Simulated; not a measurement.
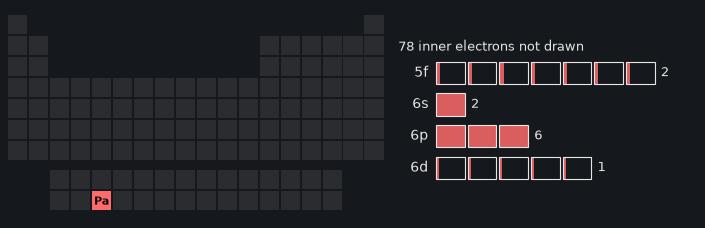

*Left, the place of protactinium in the periodic table; right, the outer shells as the input fills them: a box for each of the 2l + 1 orbitals, shaded by the share of the shell that is filled, with the electron count at the right.*

## Atomic calculation, with input and output: Pa²⁺

- system: Pa²⁺ (Z = 91, 89 electrons) in the configuration [Rn] 5f2 6d1 (high spin).
- method: scalar-relativistic Kohn-Sham, SCAN, spin-polarised, spherical densities, finite nucleus (the in-house radial solver)

## Input file
```
Z 91
configuration [Rn] 5f2 6d1
relativity scalar-relativistic
functional scan,scan
spin polarised
nucleus finite rms 5.6995 fm
c 137.035999084
```

Energies in input and log are in hartree, lengths in bohr (the nuclear radius in fm).

Hardware: 1 CPU thread, shared host.

## The program's output
```
1s      1   1.0000       -4153.59748722
2s      1   1.0000        -775.10222860
2p      1   3.0000        -646.62637735
3s      1   1.0000        -195.88122328
3p      1   3.0000        -159.95466718
3d      1   5.0000        -128.08529929
4s      1   1.0000         -50.18920192
4p      1   3.0000         -38.40074942
4d      1   5.0000         -26.27497946
4f      1   7.0000         -13.40437267
5s      1   1.0000         -11.43935976
5p      1   3.0000          -7.83692704
5d      1   5.0000          -3.95991883
5f      1   2.0000          -0.57164434
6s      1   1.0000          -2.18132876
6p      1   3.0000          -1.31634959
6d      1   1.0000          -0.53074365
1s      2   1.0000       -4153.59753007
2s      2   1.0000        -775.10156096
2p      2   3.0000        -646.62579023
3s      2   1.0000        -195.87576428
3p      2   3.0000        -159.94853994
3d      2   5.0000        -128.07982072
4s      2   1.0000         -50.18403707
4p      2   3.0000         -38.39589502
4d      2   5.0000         -26.26909485
4f      2   7.0000         -13.39551660
5s      2   1.0000         -11.42347852
5p      2   3.0000          -7.81312854
5d      2   5.0000          -3.91941270
5f      2   0.0000          -0.49581694
6s      2   1.0000          -2.15768796
6p      2   3.0000          -1.29001471
6d      2   0.0000          -0.44877169
Etot -27194.072503001575
Ekin 31802.319136205137
Encl -68635.93811143181
Eh 10103.398339950094
Exc -463.85186772499753
err 8.925497176932719e-06
it 15
```

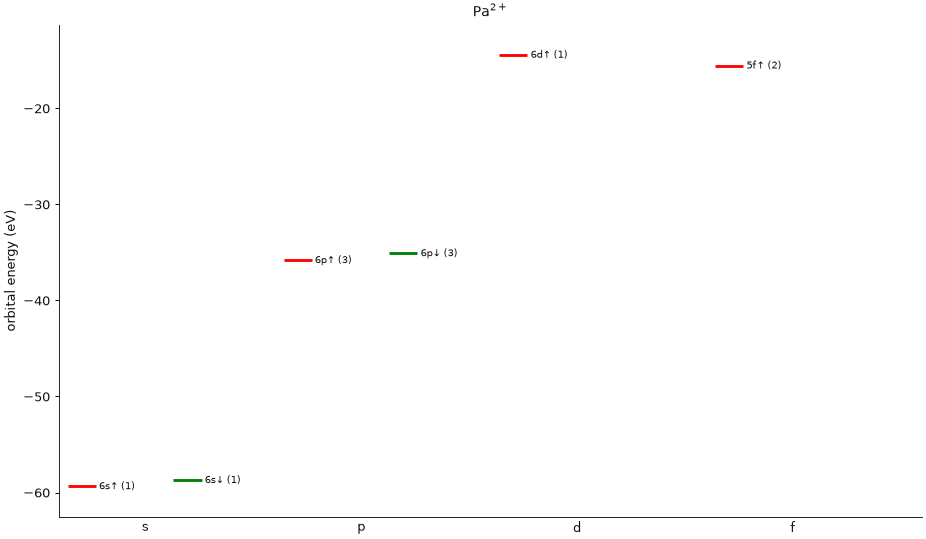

*The outer levels are drawn by angular momentum (occupations in brackets, up spins at the left of each column and down spins at the right).*

The highest occupied level is 6d up at −14.4 eV. The highest 4 occupied levels, from the top down, are 6d up (−14.4 eV), 5f up (−15.6 eV), 6p down (−35.1 eV), 6p up (−35.8 eV). The largest exchange splitting (down less up) among the shells drawn in both spins is that of 6p, 0.717 eV.

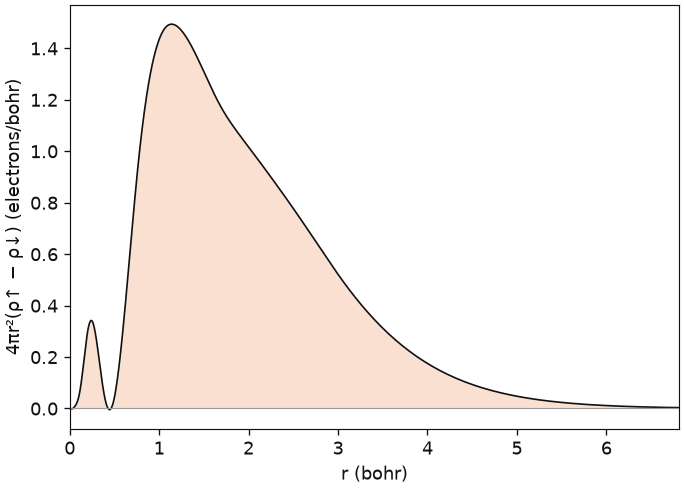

*The radial spin density.*

The curve integrates to 3 unpaired electrons, held by 5f (+2) and 6d (+1). Its largest value, 1.49 electrons/bohr, lies near r = 1.1 bohr. Regions of the opposite sign are negligible.

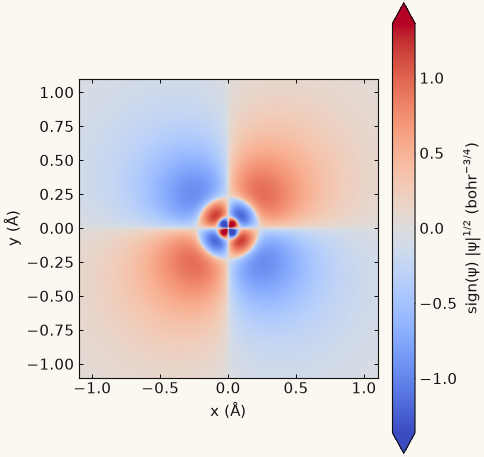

*One occupied orbital of down spin is shown. In the xy plane through the nucleus, the colour gives the signed square root of ψ. (1 bohr = 0.529 Å.) The radial function comes from the spherical calculation and is multiplied by a real spherical harmonic; the overall sign is chosen so that the largest lobe of P(r) is positive; at the scalar-relativistic level it is the large component.*

It is 5d(xy) of down spin. It has the nodal planes xz and yz and 2 radial nodes, at r = 0.159 and 0.435 bohr. The outermost maximum of P² lies at 0.812 bohr, ⟨r⟩ = 0.906 bohr, 90 % of the charge lies within 1.32 bohr, and the eigenvalue is −106.7 eV, with 5 electrons in the shell for this spin.

## Key numbers

- outcome: converged
- total energy: −27194.0725 hartree
- kinetic energy: 31802.3191 hartree
- electron–nucleus energy: −68635.9381 hartree
- Hartree energy: 10103.3983 hartree
- exchange–correlation energy: −463.851868 hartree
- radius at density 0.001 e/bohr³: 4.07 bohr
- SCF iterations: 15
- wall time: 0.53 s
